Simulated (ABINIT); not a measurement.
# Al: Eliashberg function

Aluminum (Al) in the cubic space group Fm3̄m, with a = 4.039 Å. Computed with PBE in ABINIT: phonons by linear response on 4 × 4 × 4 wavevectors, at the computed lattice constants.

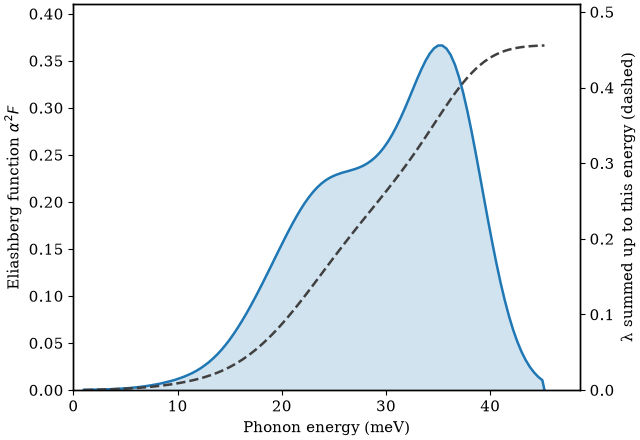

α²F counts the phonons at each energy, weighted by how strongly they scatter electrons at the Fermi level; λ is twice the integral of α²F(ω)/ω. The dashed line ends at λ = 0.44. Half of it comes from phonons under 28.0 meV, although α²F peaks at 35.0 meV: each phonon counts with one over its energy. The logarithmic mean of the phonon energies, weighted by the coupling, is 26.0 meV. With μ* = 0.1 for the Coulomb repulsion the Allen–Dynes formula turns these numbers into a superconducting transition near 2 K, an estimate that depends strongly on λ and μ*. The measured transition lies at 1.18 K.

Wall times in the study that this comes from, which may hold more runs than are used here (ABINIT, PBE, Al, 1 atom, cutoff 16 Ha), all on 2 MPI ranks of Intel Xeon 6975P-C (Granite Rapids), shared host:

| run | k-mesh | q-mesh | wall time |
| --- | --- | --- | --- |
| single point | 12×12×12 | – | 2.3 s |
| phonons by linear response | 12×12×12 | 4×4×4 | 3.1 min |
| electron-phonon coupling | 24×24×24 | 4×4×4 | 53 s |

Each time is that of one step. Some steps read the files of earlier runs, which need not all be listed here.
